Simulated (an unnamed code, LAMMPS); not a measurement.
## Amorphous 59Ga2O3-41P2O5 (mol %) (64 atoms) under strain

How stiff is amorphous 59Ga2O3-41P2O5 (mol %) (64 atoms), and how do its levels respond to strain?

Method: Kohn-Sham DFT, PBE, PAW (set soft_1), plane waves, in the unnamed code.

## (1) The starting structure

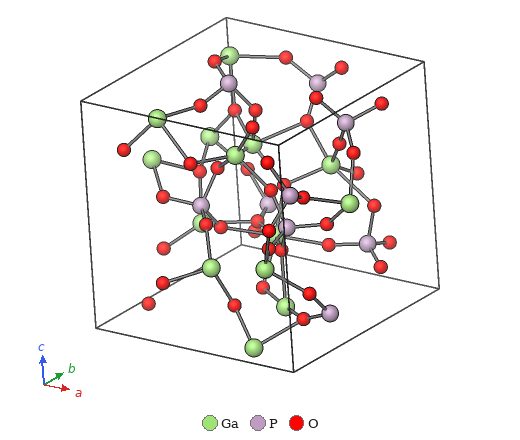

The cell as given, slightly off an axis (gallium green, phosphorus pink, oxygen red). Bonds to atoms that aren't drawn are left out. Some periodic images of atoms are drawn too.

The cell holds 64 atoms: 13 Ga, 9 P and 42 O. Its edges and angles: a = 9.175 Å, b = 9.175 Å, c = 9.175 Å, α = 90.0°, β = 90.0°, γ = 90.0°. 64 atoms (13 Fe, 9 P, 42 O) placed at random at 3.33 g/cm³, melted at 5000 K for 10 ps at fixed volume with the Morse and Coulomb pair potential with partial charges (Pedone, Malavasi, Menziani, Cormack and Segre, J. Phys. Chem. B 110, 11780 (2006)). Quenched from 5000 K to 300 K at 100 K/ps and fixed volume, held 10 ps at zero pressure, then minimised at fixed cell. Then Fe was replaced by Ga and the cell scaled by 1.005 (the potential has no terms for the new elements, so the cell is a start for a DFT relaxation).

What the set-up can't give: The quench rate of 100 K/ps is orders of magnitude faster than experiment, which tends to freeze in extra defects. The network of bonds at the start is that of the classical potential that made the cell, and needn't be the one that DFT or experiment would give. Sampling is at Γ alone.

## (2) Single point at the start

A single point comes first, to see the forces before anything moves.

input.yaml

```yaml
crystal:
  lattice:
    - [9.17491, 0.0, 0.0]
    - [0.0, 9.17491, 0.0]
    - [0.0, 0.0, 9.17491]
  atoms:
    - { symbol: Ga, position: [0.51867, 0.12112, 0.32196] }
    - { symbol: Ga, position: [0.71448, 0.11574, 0.00988] }
    - { symbol: Ga, position: [0.33535, 0.68735, 0.62235] }
    - { symbol: Ga, position: [0.46921, 0.626, 0.26928] }
    - { symbol: Ga, position: [0.65457, 0.42118, 0.06666] }
    - { symbol: Ga, position: [0.83793, 0.0648, 0.39861] }
    - { symbol: Ga, position: [0.01907, 0.81326, 0.54797] }
    - { symbol: Ga, position: [0.63351, 0.81068, 0.54446] }
    - { symbol: Ga, position: [0.4978, 0.35684, 0.72669] }
    - { symbol: Ga, position: [0.99611, 0.45085, 0.57647] }
    - { symbol: Ga, position: [0.13185, 0.83563, 0.91768] }
    - { symbol: Ga, position: [0.24374, 0.18508, 0.90224] }
    - { symbol: Ga, position: [0.11166, 0.60403, 0.26199] }
    - { symbol: P, position: [0.80324, 0.79988, 0.23396] }
    - { symbol: P, position: [0.9435, 0.12732, 0.72024] }
    - { symbol: P, position: [0.22162, 0.91087, 0.25348] }
    - { symbol: P, position: [0.9952, 0.27358, 0.15779] }
    - { symbol: P, position: [0.84075, 0.66067, 0.82467] }
    - { symbol: P, position: [0.70079, 0.40502, 0.43064] }
    - { symbol: P, position: [0.29447, 0.37026, 0.46056] }
    - { symbol: P, position: [0.34309, 0.54482, 0.94424] }
    - { symbol: P, position: [0.45559, 0.98857, 0.80361] }
    - { symbol: O, position: [0.61832, 0.42155, 0.57241] }
    - { symbol: O, position: [0.32045, 0.96379, 0.8992] }
    - { symbol: O, position: [0.31194, 0.38738, 0.89824] }
    - { symbol: O, position: [0.48178, 0.68782, 0.47167] }
    - { symbol: O, position: [0.93371, 0.70815, 0.19064] }
    - { symbol: O, position: [0.62814, 0.98863, 0.4403] }
    - { symbol: O, position: [0.32762, 0.45358, 0.60219] }
    - { symbol: O, position: [0.6214, 0.46108, 0.2955] }
    - { symbol: O, position: [0.5884, 0.98244, 0.89998] }
    - { symbol: O, position: [0.79415, 0.95821, 0.17943] }
    - { symbol: O, position: [0.95079, 0.55642, 0.752] }
    - { symbol: O, position: [0.61861, 0.32719, 0.88398] }
    - { symbol: O, position: [0.28232, 0.75289, 0.24902] }
    - { symbol: O, position: [0.85974, 0.10049, 0.85881] }
    - { symbol: O, position: [0.72535, 0.24403, 0.4001] }
    - { symbol: O, position: [0.12712, 0.91073, 0.39039] }
    - { symbol: O, position: [0.30885, 0.47323, 0.33116] }
    - { symbol: O, position: [0.14005, 0.32234, 0.48738] }
    - { symbol: O, position: [0.84126, 0.29404, 0.09558] }
    - { symbol: O, position: [0.047, 0.4232, 0.20465] }
    - { symbol: O, position: [0.20939, 0.63412, 0.98237] }
    - { symbol: O, position: [0.10704, 0.22179, 0.04745] }
    - { symbol: O, position: [0.93201, 0.78906, 0.87982] }
    - { symbol: O, position: [0.91529, 0.0089, 0.60357] }
    - { symbol: O, position: [0.75334, 0.58831, 0.94442] }
    - { symbol: O, position: [0.41537, 0.61689, 0.81324] }
    - { symbol: O, position: [0.46792, 0.88424, 0.67721] }
    - { symbol: O, position: [0.1333, 0.92208, 0.11415] }
    - { symbol: O, position: [0.84198, 0.48914, 0.44213] }
    - { symbol: O, position: [0.75344, 0.72146, 0.69362] }
    - { symbol: O, position: [0.89918, 0.27032, 0.65059] }
    - { symbol: O, position: [0.42779, 0.14674, 0.75339] }
    - { symbol: O, position: [0.45219, 0.5397, 0.06855] }
    - { symbol: O, position: [0.34907, 0.01304, 0.26177] }
    - { symbol: O, position: [0.10496, 0.12873, 0.7585] }
    - { symbol: O, position: [0.83714, 0.81658, 0.4016] }
    - { symbol: O, position: [0.98096, 0.16436, 0.28175] }
    - { symbol: O, position: [0.16916, 0.797, 0.69917] }
    - { symbol: O, position: [0.56659, 0.19722, 0.13829] }
    - { symbol: O, position: [0.10203, 0.6252, 0.47989] }
    - { symbol: O, position: [0.40625, 0.25072, 0.44334] }
    - { symbol: O, position: [0.65082, 0.73864, 0.22171] }
kpoints:
  mp_grid: { grid: [1, 1, 1] }
hamiltonian:
  xc: pbe
  pseudopotentials: { kind: paw, paw: { folder: soft_1 } }
scf:
  occupations: { method: fixed }
output:
  forces: true
```

Started as:

```bash
> dft run input.yaml --threads 4 --pin off --max-ram 8192MiB --backend cpu --events-out ev --progress --plain --runs-dir out
```

Numbers of over 12 decimals in the logs are rounded to 6 here.

Log:

```text
Engine: dft, x86_64-unknown-linux-gnu
Pseudopotentials: kind: paw
Pseudopotential: Ga, paw, valence charge 13, recommended cutoff 420 eV (normal), soft_1/Ga.paw
Pseudopotential: P, paw, valence charge 5, recommended cutoff 420 eV (normal), soft_1/P.paw
Pseudopotential: O, paw, valence charge 6, recommended cutoff 420 eV (normal), soft_1/O.paw
[... 5 lines on functional and potentials left out ...]
Crystal: 64 atoms, lattice volume = 772.335 Å³
Basis set: ecut = 420 eV, 15203 PW (Γ), exchange–correlation on 128×128×128 points (8 copies of the dense FFT grid, shifted against one another)
Bands: 297, of which v1, the nominal top of the filled ones, is band 233 counted from 1 (232 counted from 0)
Symmetry: 1 space group operations
Space group: P1 (ITA 1), of the structure as read, at distance tolerance 9.2e-5 Å
k-points: 1
[... 7 lines on functional and potentials left out ...]
Initial density: superposition of atomic densities (chi_scale 0.1, normalization cell, long waves kept (reshape's long-wave potential 0.56 eV rms))
Initial wavefunctions: pseudopotential atomic-orbital guess
Functional: x = pbe(κ = 0.804, μ = 0.219515), c = pbe(β = 0.066725)
SCF iter   1: F=—  HF=-79854.892884 eV  |F-HF|=—  |Δ(HF+E_count)|=         —  Δρ=1.26e-1  dr2=8.72e1  ethr=3.10e-3  ⟨swp⟩=5.0  Hψ=1054  notcnv=0  defer=61
preconditioner: auto → Resta (q_TF=auto, 2.508 Å⁻¹)  ε∞=3.4  [insulator: Δε(μ)=2.249 eV  Ē_g=18.527 eV  n_scr=202 (ndim 8)  ℏωp=28.8 eV  f_vac=0.068  ε∞_Penn≈3.4]
SCF iter   2: F=—  HF=-79830.849928 eV  |F-HF|=—  |Δ(HF+E_count)|=    2.40e1  Δρ=5.08e-2  dr2=1.12e1  ethr=3.10e-3  ⟨swp⟩=3.0  Hψ=562  notcnv=0  defer=62
SCF iter   3: F=—  HF=-79827.267800 eV  |F-HF|=—  |Δ(HF+E_count)|=    3.58e0  Δρ=1.87e-2  dr2=2.26e0  ethr=2.40e-3  ⟨swp⟩=3.0  Hψ=449  notcnv=0  defer=57
SCF iter   4: F=—  HF=-79826.815600 eV  |F-HF|=—  |Δ(HF+E_count)|=   4.52e-1  Δρ=7.12e-3  dr2=3.06e-1  ethr=4.86e-4  ⟨swp⟩=3.0  Hψ=509  notcnv=0  defer=62
SCF iter   5: F=—  HF=-79826.841033 eV  |F-HF|=—  |Δ(HF+E_count)|=   2.54e-2  Δρ=3.56e-3  dr2=8.96e-2  ethr=6.56e-5  ⟨swp⟩=3.0  Hψ=461  notcnv=0  defer=62
SCF iter   6: F=—  HF=-79826.861827 eV  |F-HF|=—  |Δ(HF+E_count)|=   2.08e-2  Δρ=1.61e-3  dr2=2.15e-2  ethr=1.92e-5  ⟨swp⟩=3.0  Hψ=368  notcnv=0  defer=62
SCF iter   7: F=—  HF=-79826.865757 eV  |F-HF|=—  |Δ(HF+E_count)|=   3.93e-3  Δρ=6.06e-4  dr2=3.32e-3  ethr=4.61e-6  ⟨swp⟩=3.0  Hψ=467  notcnv=0  defer=62
SCF iter   8: F=—  HF=-79826.866232 eV  |F-HF|=—  |Δ(HF+E_count)|=   4.75e-4  Δρ=1.94e-4  dr2=3.58e-4  ethr=7.13e-7  ⟨swp⟩=2.0  Hψ=442  notcnv=0  defer=61
SCF iter   9: F=—  HF=-79826.866670 eV  |F-HF|=—  |Δ(HF+E_count)|=   4.38e-4  Δρ=2.06e-4  dr2=2.79e-4  ethr=7.68e-8  ⟨swp⟩=3.0  Hψ=526  notcnv=0  defer=61
SCF iter  10: F=—  HF=-79826.866638 eV  |F-HF|=—  |Δ(HF+E_count)|=   3.18e-5  Δρ=4.51e-5  dr2=1.80e-5  ethr=6.00e-8  ⟨swp⟩=2.0  Hψ=464  notcnv=0  defer=61
SCF iter  11: F=—  HF=-79826.867797 eV  |F-HF|=—  |Δ(HF+E_count)|=   1.16e-3  Δρ=2.23e-5  dr2=3.23e-6  ethr=3.86e-9  ⟨swp⟩=3.0  Hψ=540  notcnv=0  defer=60
SCF iter  12: F=—  HF=-79826.867797 eV  |F-HF|=—  |Δ(HF+E_count)|=   5.34e-7  Δρ=7.55e-6  dr2=4.51e-7  ethr=6.94e-10  ⟨swp⟩=3.0  Hψ=460  notcnv=0  defer=60
SCF iter  13: F=—  HF=-79826.867798 eV  |F-HF|=—  |Δ(HF+E_count)|=   7.28e-7  Δρ=6.00e-6  dr2=2.40e-7  ethr=2.15e-11  ⟨swp⟩=6.0  Hψ=950  notcnv=0
SCF iter  14: F=-79826.867798 eV  HF=-79826.867798 eV  |F-HF|=1.43e-9  |Δ(HF+E_count)|=   2.60e-8  Δρ=1.78e-6  dr2=2.25e-8  ethr=2.15e-11  ⟨swp⟩=3.0  Hψ=1005  notcnv=0
SCF 1 converged in 14 iterations: F = -79826.867798 eV  dr2 = 2.25e-8
  greatest PAW one-centre occupation: 0.997 electrons in one spin orbital (limit 2), on the Ga atom at site 9 (counted from 0), in its partial waves of l = 2
SCF converged after 14 iterations
Free energy (F): -79826.867798 eV
Harris-Foulkes:  -79826.867798 eV  (|F-HF|=1.43e-9)
Internal energy: -79826.867798 eV  (E = F + TS)
E sigma→0 (E₀):  -79826.867798 eV
Fermi energy:    5.357889 eV
--- Per-component energies (eV) ---
  E_band       = -1896.196501
  E_kinetic    = 9283.422993
  E_local      = -40800.528191  (includes V_loc(G=0)·N_el)
  E_nonlocal   = 1352.499466
  E_hartree    = 20408.031285
  E_xc         = -4466.984268
  E_vxc        = -5093.626197  (∫ρ·V_xc dr)
  E_paw        = -37909.144809  (= ΣΔE_a)
  E_vpaw       = -7454.059529  (= ΣTr[D̂ρ^β])
  E_aug_tail   = 0.030214  (compensation charges beyond the density's cutoff)
  E_ewald      = -27694.194487
  E_smearing   = -0.000000  (= −TS)
  E_closure    = -0.000000  (closes the sum)
  Σ components = -79826.867798   (vs F -79826.867798, Δ=0.00e0)
--- Forces (eV/Å), atoms counted from 1 ---
  atom   1  Ga    -0.39747490     0.03914311     0.00363787
  atom   2  Ga    -0.73565413     0.04898159    -0.47632711
  atom   3  Ga    -0.56876198    -0.26423360     0.64899766
  atom   4  Ga     0.09317762     0.04312356     0.89922799
  atom   5  Ga     0.21169862    -0.65604144    -1.30138476
  atom   6  Ga    -0.73675900     0.24179559    -0.46401643
  atom   7  Ga     1.38764257    -0.40037738    -0.63621464
  atom   8  Ga     0.01635219     0.28896875     0.09462766
  atom   9  Ga     0.52594149     0.11297898     0.06291185
  atom  10  Ga    -0.61147285    -0.03292027     0.09099153
  atom  11  Ga     0.24172533    -1.42915300    -0.21966410
  atom  12  Ga    -0.86811666     0.01308007    -0.44964780
  atom  13  Ga    -0.42188275     0.09214197     1.02694343
  atom  14  P      0.23551975    -0.68305887    -0.06413658
[...]
atom  63  O      0.57551855    -1.30902926    -0.01570626
  atom  64  O     -1.35482496    -0.94246565    -0.44018241
  max |Σ_I F_I| component: 2.08e-5 eV/Å
```

Elapsed: 6.6 s, on 4 threads of Intel Xeon Platinum 8488C (Sapphire Rapids), shared host; peak memory 0.99 GiB.

The r.m.s. force at the start is 1.0 eV/Å.

[end of part 1 of 4]

[Logs are printed without paths, hosts, clocks, repeated set-up lines and the standing remarks that a program may print on its own settings, such as how far it seeks lower states.]

[Hosts, paths, dates, database ids (printed as entryN), source tags and the programs' standing remarks are cut or masked in the printed files.]
